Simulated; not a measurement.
# PbRh: a phonon dispersion with imaginary modes

PbRh (space group P6/mmm, No. 191); a = 5.664 Å and c = 4.441 Å. The phonons were computed with PBEsol by linear response on a 2 × 2 × 4 mesh of wavevectors, at the computed lattice constants.

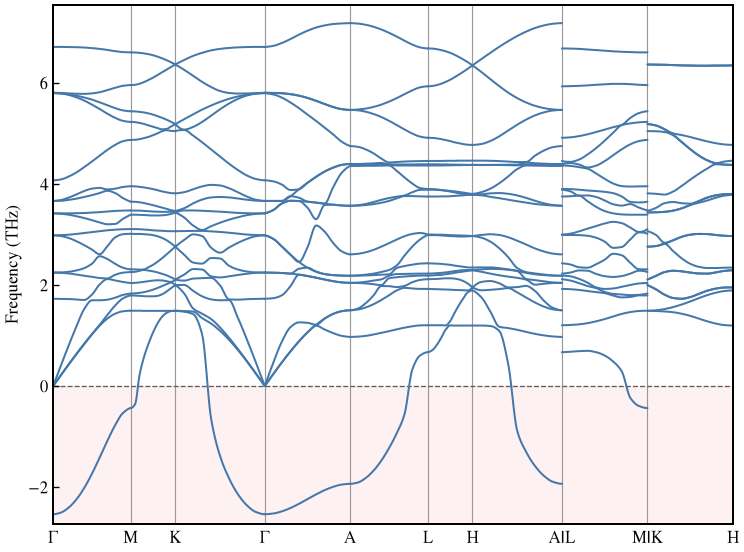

Imaginary frequencies are drawn below zero, as usual. One branch dips below zero; the softest mode has 2.54i THz, at Γ. A static lattice of this kind isn't a minimum of the energy with PBEsol: displacing the atoms along the softest mode lowers it. Interpolated over the whole Brillouin zone, roughly 3 % of the modes are imaginary.

Cost of the run (DFPT phonons, PBEsol, RhPb, 6 atoms, k-mesh 10×10×8, cutoff 420 eV, q-mesh 2×2×4): 12 s of wall time on 1 × NVIDIA GB200 (shared by up to 2 runs) with 16 threads of Arm Neoverse V2, shared host.
